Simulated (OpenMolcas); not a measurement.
## Multiconfigurational calculation, with input and output: Cr⁴⁺

- system: Cr⁴⁺, among 2 point charges of −3 e at 2 Å, linear (D∞h), whose field is part of the energies.
- method: state-averaged SS-CASPT2, IPEA shift 0.25, imaginary shift 0.1 hartree, closed shells 3s 3p correlated, active space 2 electrons in the shell 3d, basis ANO-RCC-VDZP, DKH2 scalar Hamiltonian, spin-orbit coupling by RASSI with atomic mean-field integrals (OpenMolcas)

Input:
```
&GATEWAY
Coord
1

Cr 0.0 0.0 0.0
Basis=ANO-RCC-VDZP
Group=XYZ
NoMove
AngMom=0.0 0.0 0.0
AMFI
XField
1 Angstrom 0
0.000000 0.000000 2.000000 -3.000000
&SEWARD
&RASSCF
FileOrb=start.orb
Symmetry=1
Spin=3
nActEl=2 0 0
Inactive=3 6
Ras2=5 0
CIRoot=10 10 1
SDav=10
CIMx=300
Iter=120 100
PrWF=0.3
OrbListing=Nothing
MaxOrb=0
>>> COPY $Project.JobIph JOB001
&RASSCF
FileOrb=start.orb
Symmetry=1
Spin=1
nActEl=2 0 0
Inactive=3 6
Ras2=5 0
CIRoot=15 15 1
SDav=15
CIMx=300
Iter=120 100
PrWF=0.3
OrbListing=Nothing
MaxOrb=0
>>> COPY $Project.JobIph JOB002
&RASSI
NrOfJobIphs=2 10 15
1 2 3 4 5 6 7 8 9 10
1 2 3 4 5 6 7 8 9 10 11 12 13 14 15
IphNames
JOB001
JOB002
EJob
SpinOrbit
DIPRint=1.0
SOCoupling=1000.0
Subsets=2
Property=9
'ANGMOM' 1 'ANGMOM' 2 'ANGMOM' 3 'MLTPL  1' 1 'MLTPL  1' 2 'MLTPL  1' 3
'AMFI' 1 'AMFI' 2 'AMFI' 3
SOProperty=3
'ANGMOM' 1 'ANGMOM' 2 'ANGMOM' 3
>>> COPY JOB001 $Project.JobIph
&CASPT2
Multistate=10 1 2 3 4 5 6 7 8 9 10
NoMult
Frozen=2 3
IPEA=0.25
Imaginary=0.1
MaxIter=60
WThr=0.0 0.3 0.05
PrWF=0.5
NoMix
>>> COPY JOB002 $Project.JobIph
&CASPT2
Multistate=15 1 2 3 4 5 6 7 8 9 10 11 12 13 14 15
NoMult
Frozen=2 3
IPEA=0.25
Imaginary=0.1
MaxIter=60
WThr=0.0 0.3 0.05
PrWF=0.5
NoMix
```

The file start.orb holds starting orbitals from an earlier step. A driver script formed the levels outside the program, from RASSI's spin-orbit matrix and the CASPT2 energies (for multi-state variants, the effective Hamiltonian), averaged over the components of each term or state. The log and the time are those of the CASPT2 step.

The program's output (extracts):
```
--- CASPT2 ---
Orbital specifications:
      -----------------------

      Symmetry species                           1   2
                                                ag  au
      Frozen orbitals                            2   3
      Inactive orbitals                          1   3
      Active orbitals                            5   0
      Secondary orbitals                         7  13
      Deleted orbitals                           0   0
      Number of basis functions                 15  19
Type of calculation                        SS-CASPT2
      Fock operator                              state-specific
      IPEA shift                                 0.25
      Real shift                                 0.00
      Imaginary shift                            0.10
      The input orbitals will be transformed to quasi-canonical
Reference energy:       -1052.3768923103
      E2 (Non-variational):      -0.2308828362
      Shift correction:          -0.0000659068
      E2 (Variational):          -0.2309487430
      Total energy:           -1052.6078410533
      Residual norm:              0.0000002146
      Reference weight:           0.96394
      Contributions to the CASPT2 correlation energy
      Active & Virtual Only:         -0.0035034498
      One Inactive Excited:          -0.0785142915
      Two Inactive Excited:          -0.1488650949
Reference energy:       -1052.3768923103
      E2 (Non-variational):      -0.2308828363
      Shift correction:          -0.0000659068
      E2 (Variational):          -0.2309487430
      Total energy:           -1052.6078410533
      Residual norm:              0.0000002146
      Reference weight:           0.96394
      Contributions to the CASPT2 correlation energy
      Active & Virtual Only:         -0.0035034498
      One Inactive Excited:          -0.0785142916
      Two Inactive Excited:          -0.1488650949
::    CASPT2 Root  1     Total energy:  -1052.60784105
::    CASPT2 Root  2     Total energy:  -1052.60784105
::    CASPT2 Root  3     Total energy:  -1052.61029764
::    CASPT2 Root  4     Total energy:  -1052.59143206
::    CASPT2 Root  5     Total energy:  -1052.59143206
::    CASPT2 Root  6     Total energy:  -1052.57984014
::    CASPT2 Root  7     Total energy:  -1052.57984013
::    CASPT2 Root  8     Total energy:  -1052.52957202
::    CASPT2 Root  9     Total energy:  -1052.47451651
::    CASPT2 Root 10     Total energy:  -1052.47451645
--- CASPT2 ---
Orbital specifications:
      -----------------------

      Symmetry species                           1   2
                                                ag  au
      Frozen orbitals                            2   3
      Inactive orbitals                          1   3
      Active orbitals                            5   0
      Secondary orbitals                         7  13
      Deleted orbitals                           0   0
      Number of basis functions                 15  19
Type of calculation                        SS-CASPT2
      Fock operator                              state-specific
      IPEA shift                                 0.25
      Real shift                                 0.00
      Imaginary shift                            0.10
      The input orbitals will be transformed to quasi-canonical
Reference energy:       -1052.3192690997
      E2 (Non-variational):      -0.2428696456
      Shift correction:          -0.0000740242
      E2 (Variational):          -0.2429436698
      Total energy:           -1052.5622127695
      Residual norm:              0.0000001904
      Reference weight:           0.96123
      Contributions to the CASPT2 correlation energy
      Active & Virtual Only:         -0.0092882849
      One Inactive Excited:          -0.0756762011
      Two Inactive Excited:          -0.1579051596
Reference energy:       -1052.3157324155
      E2 (Non-variational):      -0.2358339404
      Shift correction:          -0.0000656687
      E2 (Variational):          -0.2358996091
      Total energy:           -1052.5516320246
      Residual norm:              0.0000000786
      Reference weight:           0.96352
      Contributions to the CASPT2 correlation energy
      Active & Virtual Only:         -0.0047432694
      One Inactive Excited:          -0.0836675538
      Two Inactive Excited:          -0.1474231172
::    CASPT2 Root  1     Total energy:  -1052.56221277
::    CASPT2 Root  2     Total energy:  -1052.55163202
::    CASPT2 Root  3     Total energy:  -1052.55163302
::    CASPT2 Root  4     Total energy:  -1052.54312392
::    CASPT2 Root  5     Total energy:  -1052.54312392
::    CASPT2 Root  6     Total energy:  -1052.51909235
::    CASPT2 Root  7     Total energy:  -1052.51907175
::    CASPT2 Root  8     Total energy:  -1052.50440649
::    CASPT2 Root  9     Total energy:  -1052.50440499
::    CASPT2 Root 10     Total energy:  -1052.45829655
::    CASPT2 Root 11     Total energy:  -1052.45833678
::    CASPT2 Root 12     Total energy:  -1052.42735752
::    CASPT2 Root 13     Total energy:  -1052.42735753
::    CASPT2 Root 14     Total energy:  -1052.42247218
::    CASPT2 Root 15     Total energy:  -1052.32449368
```

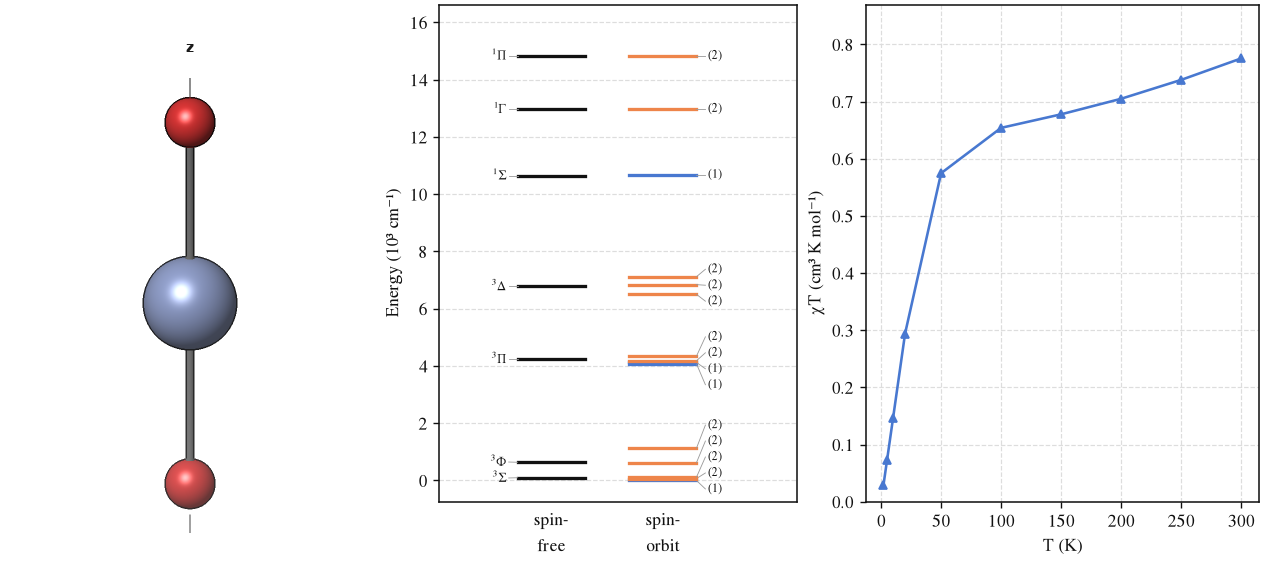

*Cr⁴⁺ (3d²) among 2 point charges of −3 e at 2 Å, arranged as: linear (D∞h), with its levels and susceptibility. Labels give the representation in O, Td, D4 or D3 as the site allows (double group for half-integer spin) where it could be assigned and, in brackets, the degeneracy; spin-free states, where drawn, share the zero of the spin-orbit levels. Powder susceptibility by Van Vleck's formula.*

The ground level is non-degenerate, 100 % from states of spin multiplicity 3. The next level lies at 65 cm⁻¹. The lowest spin-free state is ³Σ; of the same spin there follow at 539 cm⁻¹ (³Φ), 4,140 cm⁻¹ (³Π) and 6,680 cm⁻¹ (³Δ) above it. χT is 0.0293 cm³ K mol⁻¹ at 2 K and 0.775 at 300 K, an effective moment of 2.49 μB.

Results in brief:

```tsv
quantity	value
outcome	converged
energy of the lowest spin-free term	−1052.61030 hartree
energy of the lowest spin-orbit level	−1052.61073 hartree
CASPT2 correlation energy	−0.2334 hartree
largest spread among components of a term	8.8 cm⁻¹
lowest reference weight	0.956
hardware	1 CPU thread, shared host
wall time	2.9 s
```

Remarks:

Limits: point charges lack covalency, field too small at true ligand charges.
